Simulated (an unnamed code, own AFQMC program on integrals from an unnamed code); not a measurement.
# AlNH (doublet): quantum Monte Carlo beside coupled cluster at distance Al1–N2 = 4.574 Å, 6-31G, part 2 of 3

unnamed code, Gaussian basis, and an in-house AFQMC program on its integrals; all values are calculated; 6-31G, frozen cores.

**13. CCSDTQ on ROHF**

File in.yaml:

```yaml
crystal:
  periodic: [false, false, false]
  atoms:
    - {symbol: Al, position_ang: [0.000000, 0.000000, 0.997968]}
    - {symbol: N, position_ang: [0.000000, 0.000000, -3.576032]}
    - {symbol: H, position_ang: [0.000000, 0.000000, 2.578063]}
basis:
  gaussian: {orbitals: 6-31G}
magnetization: {spin_polarized: false, initial_magnetization: 1}
correlation: {method: ccsdtq, electrons: outside_noble_gas}
```

Started as:

```sh
$ dft run in.yaml --threads 1 --pin off --events-out ev --progress --plain --max-ram 24576MiB --backend cuda --devices 0, --max-vram 18GiB
```

Standard output:

```text
Functional definition: HF
  name "HF"
  cite "Fock, Z. Phys. 61, 126 (1930) doi:10.1007/BF01340294"
  parent pbe
  exchange = exact_x
  correlation = 0
485 factors; integrals over basis functions are off by at most 1.2e-7 eV
mean field evaluation 1: about -8045.8390 eV, gradient 5.0e1 eV
mean field evaluation 2: about -8045.8419 eV, gradient 5.0e1 eV
mean field evaluation 4: about -8037.8744 eV, gradient 6.7e1 eV
mean field evaluation 8: about -8070.0585 eV, gradient 1.3e1 eV
mean field evaluation 16: about -8072.7362 eV, gradient 8.3e-7 eV
mean field evaluation 32: about -8072.6645 eV, gradient 6.6e-2 eV
mean field evaluation 64: about -8072.6959 eV, gradient 5.4e-2 eV
mean field evaluation 96: about -8072.6645 eV, gradient 5.1e-2 eV
mean field evaluation 128: about -8072.7362 eV, gradient 7.0e-3 eV
mean field evaluation 160: about -8072.7362 eV, gradient 1.9e-2 eV
mean field evaluation 192: about -8072.6646 eV, gradient 2.0e-6 eV
mean field evaluation 224: about -8072.6853 eV, gradient 3.3e0 eV
mean field evaluation 256: about -8072.6645 eV, gradient 1.8e-3 eV
mean field evaluation 288: about -8072.4779 eV, gradient 6.5e0 eV
mean field evaluation 320: about -8072.7362 eV, gradient 9.9e-4 eV
mean field evaluation 352: about -8064.8429 eV, gradient 1.4e1 eV
mean field evaluation 384: about -8072.6838 eV, gradient 6.7e-1 eV
mean field evaluation 416: about -8072.7362 eV, gradient 4.7e-3 eV
mean field evaluation 448: about -8067.0924 eV, gradient 6.9e-1 eV
mean field evaluation 480: about -8066.3273 eV, gradient 1.8e-1 eV
mean field evaluation 512: about -8066.3976 eV, gradient 2.1e-3 eV
mean field evaluation 544: about -8066.4384 eV, gradient 1.4e0 eV
mean field evaluation 576: about -8065.8660 eV, gradient 4.9e0 eV
mean field evaluation 608: about -8067.1598 eV, gradient 1.3e-3 eV
mean field evaluation 640: about -8072.6816 eV, gradient 9.7e-1 eV
mean field evaluation 672: about -8072.6646 eV, gradient 7.4e-4 eV
mean field evaluation 704: about -8072.7207 eV, gradient 1.5e0 eV
mean field evaluation 736: about -8072.7362 eV, gradient 3.7e-3 eV
mean field -8072.73623549 eV, -296.6675847570 hartree, gradient 2.1e-6 eV, S^2 0.750000; 16 other end points of the search recorded, 0 dependent functions left out
[... 11 lines left out ...]
determinant -8072.73623549 eV, -296.6675847570 hartree, with singles and doubles -8075.60396217 eV, -296.7729717689 hartree
determinant -8072.69657204 eV, -296.6661271523 hartree, with singles and doubles -8075.59006676 eV, -296.7724611219 hartree
determinant -8072.66455809 eV, -296.6649506612 hartree, with singles and doubles -8075.56128908 eV, -296.7714035616 hartree
determinant -8072.73623549 eV, -296.6675847570 hartree, with singles and doubles -8075.73548989 eV, -296.7778053232 hartree
determinant -8072.69657204 eV, -296.6661271523 hartree, with singles and doubles -8075.71839469 eV, -296.7771770863 hartree
determinant -8072.66455809 eV, -296.6649506612 hartree, with singles and doubles -8075.70730873 eV, -296.7767696848 hartree
unrestricted determinant -8075.51594208 eV, -296.7697370900 hartree, S^2 2.7563
6 core orbitals not correlated: weight in the atoms' cores, before any rotation towards them, 1.000 or more for the frozen orbitals, at most 0.000 for the correlated occupied ones
[... 1 line left out ...]
second order -1.93856677 eV of doubles, -0.00685638 eV of singles
[... 340 lines left out ...]
the amplitudes didn't converge, or were refused; trying again from the screening CCSD amplitudes
[... 336 lines left out ...]
Error: not converged in 300 cycles: update norm 7.005e-3, energy change 2.051e-6 eV, smallest ratio of the change in the update to the step in singles and doubles: 6.6e-3
```

It took 2.5 min on 1 × NVIDIA H100 80GB HBM3 with 1 thread of AMD EPYC 7R13 (Zen 3), shared host; peak host memory 1.5 GiB.

The run did not converge; it gives no energy for the table.

**14. Phaseless AFQMC, CISD trial on ROHF**

It reads the integrals that the CCSD(T) run on this determinant wrote.

Started as:

```sh
$ afqmc ham --method phaseless --trial cisd --walkers 4000 --populations 20 --least-time 60 --time-step 0.005 --steps-per-block 50 --equilibration-blocks 40 --max-blocks 4000 --target-error 0.00036 --factor-cut 1e-05 --start spin_pure --seed 7501 --release-times 0.24,0.51,0.99,1.62,2.4 --release-step 0.03 --release-every 3 --taylor-order 6
```

Standard output:

```text
orbitals 18  electrons 5 4  factors 85 of 302
reference energy -296.66758271 Eh
CCSD correlation -0.11022052 Eh in 56 cycles, weight of the determinant in the CISD state 0.7463
energy of the start -296.777809 Eh
 block  time / (1/Eh)  mean weight  energy / Eh
     1     0.250  0.9998  -296.776688
     2     0.500  0.9999  -296.776618
     3     0.750  1.0001  -296.776907
     4     1.000  1.0000  -296.777221
     5     1.250  1.0001  -296.777618
     6     1.500  1.0001  -296.777763
     7     1.750  1.0000  -296.777797
     8     2.000  1.0000  -296.778186
     9     2.250  0.9998  -296.778161
    10     2.500  0.9998  -296.778283
    11     2.750  1.0000  -296.778189
    13     3.250  0.9999  -296.778679
    15     3.750  0.9999  -296.778473
    17     4.250  0.9997  -296.778925
    19     4.750  0.9999  -296.779275
    21     5.250  0.9999  -296.779824
    23     5.750  1.0002  -296.779784
    25     6.250  0.9997  -296.780029
    27     6.750  0.9999  -296.779849
    29     7.250  0.9999  -296.779643
    31     7.750  1.0000  -296.780967
    33     8.250  1.0000  -296.781599
    35     8.750  1.0001  -296.780728
    37     9.250  0.9999  -296.780659
    39     9.750  1.0002  -296.780292
    41    10.250  0.9998  -296.780485
    43    10.750  1.0001  -296.781163
    45    11.250  0.9999  -296.782060
    47    11.750  1.0003  -296.781557
    49    12.250  0.9998  -296.779512
    51    12.750  0.9997  -296.781778
    53    13.250  0.9998  -296.782060
    55    13.750  1.0002  -296.781883
    57    14.250  1.0001  -296.781778
    59    14.750  1.0000  -296.783088
    61    15.250  0.9998  -296.783116
    63    15.750  0.9996  -296.781780
    65    16.250  1.0000  -296.781530
    67    16.750  1.0000  -296.782284
    69    17.250  1.0002  -296.782174
    71    17.750  1.0000  -296.782790
    73    18.250  0.9996  -296.781359
    75    18.750  1.0001  -296.782495
    77    19.250  1.0000  -296.781739
    79    19.750  1.0004  -296.781327
    81    20.250  0.9997  -296.783026
    83    20.750  0.9999  -296.782417
    85    21.250  0.9998  -296.781545
    87    21.750  1.0001  -296.782309
    89    22.250  1.0003  -296.781913
error from the spread of 20 populations
released: time / (1/Eh)  energy / Eh  error  mean overlap
  0.24  -296.782307  0.000235  1.0019
  0.51  -296.782450  0.000232  1.0029
  0.99  -296.782588  0.000286  1.0055
  1.62  -296.782294  0.000278  1.0067
  2.40  -296.782607  0.000409  1.0161
energy -296.781925 +/- 0.000216 Eh
```

Hardware: 1 × NVIDIA H100 80GB HBM3 with 2 threads of AMD EPYC 7R13 (Zen 3), shared host.

Energy -8075.8476 ± 0.0059 eV. Caveats: constraint bias not in the error; lower state.

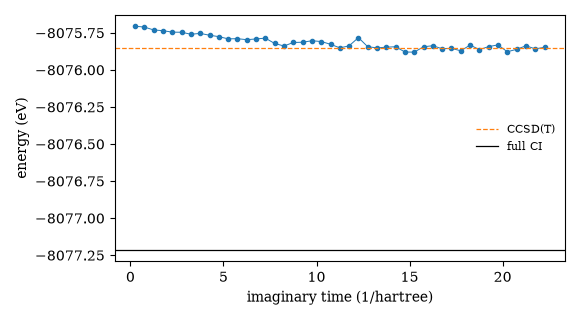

Block energies along the walk.

**15. Phaseless AFQMC, single-determinant trial on ROHF**

It reads the integrals that the CCSD(T) run on this determinant wrote.

Started as:

```sh
$ afqmc ham --method phaseless --trial hf --walkers 4000 --populations 20 --least-time 40 --time-step 0.005 --steps-per-block 20 --equilibration-blocks 160 --max-blocks 4000 --target-error 0.0018000000000000002 --factor-cut 1e-05 --start spin_pure --seed 7774 --taylor-order 6
```

Standard output:

```text
orbitals 18  electrons 5 4  factors 85 of 302
reference energy -296.66758271 Eh
CCSD correlation -0.11022052 Eh in 56 cycles, weight of the determinant in the CISD state 0.7463
energy of the start -296.667585 Eh
 block  time / (1/Eh)  mean weight  energy / Eh
     1     0.100  1.0002  -296.682540
     2     0.200  1.0005  -296.694691
     3     0.300  1.0006  -296.705390
     4     0.400  1.0004  -296.713932
     5     0.500  1.0005  -296.720701
     6     0.600  1.0005  -296.728100
     7     0.700  1.0003  -296.733740
     8     0.800  1.0003  -296.738025
     9     0.900  1.0003  -296.740837
    10     1.000  1.0002  -296.742975
    13     1.300  0.9999  -296.748155
    19     1.900  1.0001  -296.759262
    25     2.500  1.0001  -296.761515
    31     3.100  0.9999  -296.766996
    37     3.700  1.0000  -296.766976
    43     4.300  1.0000  -296.769074
    49     4.900  0.9999  -296.768684
    55     5.500  0.9998  -296.772021
    61     6.100  0.9998  -296.775840
    67     6.700  1.0000  -296.773390
    73     7.300  1.0002  -296.773841
    79     7.900  0.9996  -296.775711
    85     8.500  1.0000  -296.774422
    91     9.100  0.9998  -296.774339
    97     9.700  0.9997  -296.776122
   103    10.300  1.0002  -296.776270
   109    10.900  1.0001  -296.777007
   115    11.500  0.9999  -296.781206
   121    12.100  0.9998  -296.778114
   127    12.700  1.0001  -296.787985
   133    13.300  0.9995  -296.775767
   139    13.900  0.9996  -296.774870
   145    14.500  1.0001  -296.774636
   151    15.100  1.0003  -296.776512
   157    15.700  1.0000  -296.777455
   163    16.300  0.9999  -296.776241
   169    16.900  1.0002  -296.779101
   175    17.500  1.0001  -296.774624
   181    18.100  1.0001  -296.780874
   187    18.700  1.0002  -296.778295
   193    19.300  1.0000  -296.775650
   199    19.900  1.0000  -296.780071
   205    20.500  1.0002  -296.781034
   211    21.100  0.9998  -296.782556
   217    21.700  0.9999  -296.780503
   223    22.300  1.0001  -296.781991
   229    22.900  1.0001  -296.782636
   235    23.500  0.9999  -296.780422
error from the spread of 20 populations
energy -296.779676 +/- 0.001095 Eh
```

Energy -8075.7864 ± 0.0298 eV. Caveats: constraint bias not in the error; lower state.

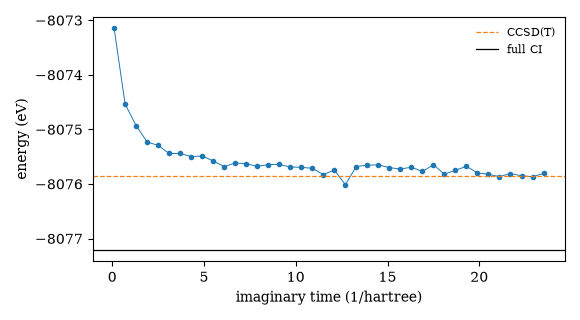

Block energies along the walk.

**16. Free-projection AFQMC, CID trial on ROHF (settings varied)**

It reads the integrals that the CCSD(T) run on this determinant wrote.

Started as:

```sh
$ afqmc ham --method free --trial cid --walkers 20 --time-step 0.05 --max-blocks 60 --target-error 0.00144 --factor-cut 1e-05 --seed 9798 --times 0.0,0.2,0.4,0.8,1.2 --taylor-order 4
```

Standard output:

```text
orbitals 18  electrons 5 4  factors 85 of 302
reference energy -296.66758271 Eh
CCSD correlation -0.11022052 Eh in 56 cycles, weight of the determinant in the CISD state 0.7463
repeat  energy at the last time / Eh  error
    10  -296.783468  0.001043
    20  -296.782544  0.000741
    30  -296.782134  0.000714
time / (1/Eh)  energy / Eh  error  mean overlap
  0.00  -296.777830  0.000359  1.3287
  0.20  -296.779206  0.000341  1.3445
  0.40  -296.780565  0.000446  1.3332
  0.80  -296.782186  0.000426  1.3263
  1.20  -296.782212  0.000701  1.3480
energy -296.782212 +/- 0.000701 Eh
```

Hardware: 1 × NVIDIA H100 80GB HBM3 with 2 threads of AMD EPYC 7R13 (Zen 3), shared host.

Energy -8075.8554 ± 0.0191 eV. Caveats: remainder of the start not in the error; lower state.

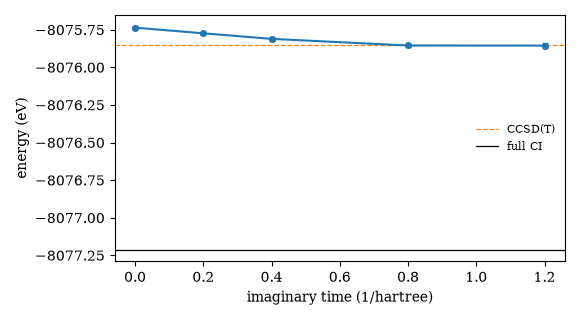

Energy against projection time, with error bars.

**17. Free-projection AFQMC, CISD trial on ROHF (settings varied)**

It reads the integrals that the CCSD(T) run on this determinant wrote.

Started as:

```sh
$ afqmc ham --method free --trial cisd --walkers 20 --time-step 0.08 --max-blocks 30 --target-error 0.00144 --factor-cut 1e-05 --seed 2614 --times 0.0,0.4,0.8,1.6,2.4 --taylor-order 6
```

Standard output:

```text
orbitals 18  electrons 5 4  factors 85 of 302
reference energy -296.66758271 Eh
CCSD correlation -0.11022052 Eh in 56 cycles, weight of the determinant in the CISD state 0.7463
repeat  energy at the last time / Eh  error
    10  -296.779685  0.001609
    20  -296.780504  0.001595
    30  -296.782563  0.001396
time / (1/Eh)  energy / Eh  error  mean overlap
  0.00  -296.778007  0.000472  1.3296
  0.40  -296.782043  0.000605  1.3084
  0.80  -296.783268  0.000596  1.3005
  1.60  -296.783059  0.000890  1.2660
  2.40  -296.782563  0.001396  1.2629
energy -296.782563 +/- 0.001396 Eh
```

Hardware: 1 × NVIDIA H100 80GB HBM3 with 2 threads of AMD EPYC 7R13 (Zen 3), shared host.

Energy -8075.8649 ± 0.0380 eV. Caveats: remainder of the start not in the error; lower state.

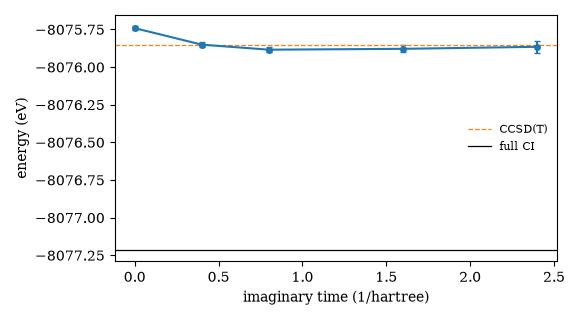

Energy against projection time, with error bars.

**18. CCSD(T) on UHF**

in.yaml, as its differences from that of step 13:

```diff
@@ -8,3 +8,3 @@
   gaussian: {orbitals: 6-31G}
-magnetization: {spin_polarized: false, initial_magnetization: 1}
-correlation: {method: ccsdtq, electrons: outside_noble_gas}
+magnetization: {spin_polarized: true, initial_magnetization: 1}
+correlation: {method: ccsd_t, electrons: outside_noble_gas, hamiltonian_folder: ham}
```

Started as:

```sh
$ dft run in.yaml --threads 1 --pin off --events-out ev --progress --plain --max-ram 24576MiB --backend cuda --devices 0, --max-vram 18GiB
```

Standard output (excerpt; [...] marks lines left out):

```text
Functional definition: HF
  name "HF"
  cite "Fock, Z. Phys. 61, 126 (1930) doi:10.1007/BF01340294"
  parent pbe
[...]
302 factors; integrals over basis functions are off by at most 2.5e-4 eV
[...]
mean field -8075.51587967 eV, -296.7697347965 hartree, gradient 9.5e-7 eV, S^2 2.756281; 33 other end points of the search recorded, 0 dependent functions left out
determinant -8075.51587967 eV, -296.7697347965 hartree, with singles and doubles -8077.19881035 eV, -296.8315813585 hartree
[...]
second order -1.60580237 eV of doubles, -0.00000000 eV of singles
cycle   1  -2.07007281 eV  change   -4.6e-1 eV  update   7.7e-2
[...]
cycle  21  -3.83087566 eV  change    3.8e-6 eV  update   7.0e-6
perturbative correction -0.50129505 eV, -0.0184222532 hartree
WARN: in the space of 8 natural orbitals, full CI finds another state of this spin 1.084 eV below this run's state, or below the method's energy where it doesn't find this run's state
WARN: the results are in doubt because among natural orbitals full CI differs from the method by +2.893 eV
Total energy: -8078.92919809 eV, -296.8951719347 hartree
In doubt: among natural orbitals full CI differs from the method by +2.893 eV
```

It took 23 s on 1 × NVIDIA H100 80GB HBM3 with 1 thread of AMD EPYC 7R13 (Zen 3), shared host; peak host memory 1.5 GiB.

From the report: ⟨S²⟩ of the determinant 1.814 (pure doublet: 0.75); correlation -4.3322 eV; T1 0.038; largest double amplitude 0.76. The determinant is far from a pure spin state, so its energy mixes those of several spin states (harmless only where they are near-degenerate, as at dissociation). The program marks this result as in doubt; its last lines say why.

This run also writes the integrals to the folder ham.

**19. Full CI**

File in.yaml:

```yaml
hamiltonian:
  integrals:
    folder: ../ham
correlation: {method: fci}
```

Launched as before.

Standard output:

```text
Functional definition: HF
  name "HF"
  cite "Fock, Z. Phys. 61, 126 (1930) doi:10.1007/BF01340294"
  parent pbe
  exchange = exact_x
  correlation = 0
reference -8074.59702738 eV, -296.7359675976 hartree; 5, 4 occupied and 13, 14 virtual orbitals, 302 factors
state -8078.76376836 eV, -296.8890925043 hartree
Total energy: -8078.76376836 eV, -296.8890925043 hartree
```

It took 7.5 s on 1 × NVIDIA H100 80GB HBM3 with 1 thread of AMD EPYC 7R13 (Zen 3), shared host; peak host memory 1.5 GiB.

From the report: 26,218,080 determinants.

**20. CCSDT(Q) on UHF**

File in.yaml:

```yaml
crystal:
  periodic: [false, false, false]
  atoms:
    - {symbol: Al, position_ang: [0.000000, 0.000000, 0.997968]}
    - {symbol: N, position_ang: [0.000000, 0.000000, -3.576032]}
    - {symbol: H, position_ang: [0.000000, 0.000000, 2.578063]}
basis:
  gaussian: {orbitals: 6-31G}
magnetization: {spin_polarized: true, initial_magnetization: 1}
correlation: {method: ccsdt_q, electrons: outside_noble_gas}
```

Same command.

Standard output (excerpt; [...] marks lines left out):

```text
Functional definition: HF
  name "HF"
  cite "Fock, Z. Phys. 61, 126 (1930) doi:10.1007/BF01340294"
  parent pbe
[...]
485 factors; integrals over basis functions are off by at most 1.2e-7 eV
[...]
mean field -8075.51594208 eV, -296.7697370900 hartree, gradient 9.8e-7 eV, S^2 2.756281; 31 other end points of the search recorded, 0 dependent functions left out
determinant -8075.51594208 eV, -296.7697370900 hartree, with singles and doubles -8077.19886941 eV, -296.8315835287 hartree
[...]
second order -1.60582311 eV of doubles, -0.00000000 eV of singles
cycle   1  -2.07008433 eV  change   -4.6e-1 eV  update   7.7e-2
[...]
cycle  14  -4.18697210 eV  change    5.0e-7 eV  update   6.6e-7
perturbative correction 0.01387509 eV, 0.0005099002 hartree
WARN: in the space of 8 natural orbitals, full CI finds another state of this spin 1.078 eV below this run's state, or below the method's energy where it doesn't find this run's state
WARN: the results are in doubt because among natural orbitals full CI differs from the method by +2.884 eV
Total energy: -8078.77018963 eV, -296.8893284818 hartree
In doubt: among natural orbitals full CI differs from the method by +2.884 eV
```

Wall time 27 s (1 × NVIDIA H100 80GB HBM3 with 1 thread of AMD EPYC 7R13 (Zen 3), shared host); peak host memory 1.5 GiB.

From the report: ⟨S²⟩ of the determinant 1.814 (pure doublet: 0.75); correlation -4.1731 eV; T1 0.038; largest double amplitude 0.92. The determinant is far from a pure spin state, so its energy mixes those of several spin states (harmless only where they are near-degenerate, as at dissociation). The program marks this result as in doubt; its last lines say why.

**21. CCSDTQ on UHF**

in.yaml, as its differences from that of step 20:

```diff
@@ -9,2 +9,2 @@
 magnetization: {spin_polarized: true, initial_magnetization: 1}
-correlation: {method: ccsdt_q, electrons: outside_noble_gas}
+correlation: {method: ccsdtq, electrons: outside_noble_gas}
```

Launched as before.

Standard output (excerpt; [...] marks lines left out):

```text
Functional definition: HF
  name "HF"
  cite "Fock, Z. Phys. 61, 126 (1930) doi:10.1007/BF01340294"
  parent pbe
[...]
485 factors; integrals over basis functions are off by at most 1.2e-7 eV
[...]
mean field -8075.51594208 eV, -296.7697370900 hartree, gradient 9.8e-7 eV, S^2 2.756281; 31 other end points of the search recorded, 0 dependent functions left out
determinant -8075.51594208 eV, -296.7697370900 hartree, with singles and doubles -8077.19886941 eV, -296.8315835287 hartree
[...]
second order -1.60582311 eV of doubles, -0.00000000 eV of singles
cycle   1  -2.07008510 eV  change   -4.6e-1 eV  update   7.7e-2
[...]
cycle  33  -4.16681388 eV  change    3.5e-9 eV  update   7.7e-7
WARN: in the space of 8 natural orbitals, full CI finds another state of this spin 1.079 eV below this run's state, or below the method's energy where it doesn't find this run's state
WARN: the results are in doubt because among natural orbitals full CI differs from the method by +2.885 eV
Total energy: -8078.76390650 eV, -296.8890975811 hartree
In doubt: among natural orbitals full CI differs from the method by +2.885 eV
```

It took 48 s on 1 × NVIDIA H100 80GB HBM3 with 1 thread of AMD EPYC 7R13 (Zen 3), shared host; peak host memory 1.5 GiB.

From the report: ⟨S²⟩ of the determinant 1.814 (pure doublet: 0.75); correlation -4.1668 eV; T1 0.038; largest double amplitude 0.91. The determinant is far from a pure spin state, so its energy mixes those of several spin states (harmless only where they are near-degenerate, as at dissociation). The program marks this result as in doubt; its last lines say why.

(Part 2 of 3 ends here.)
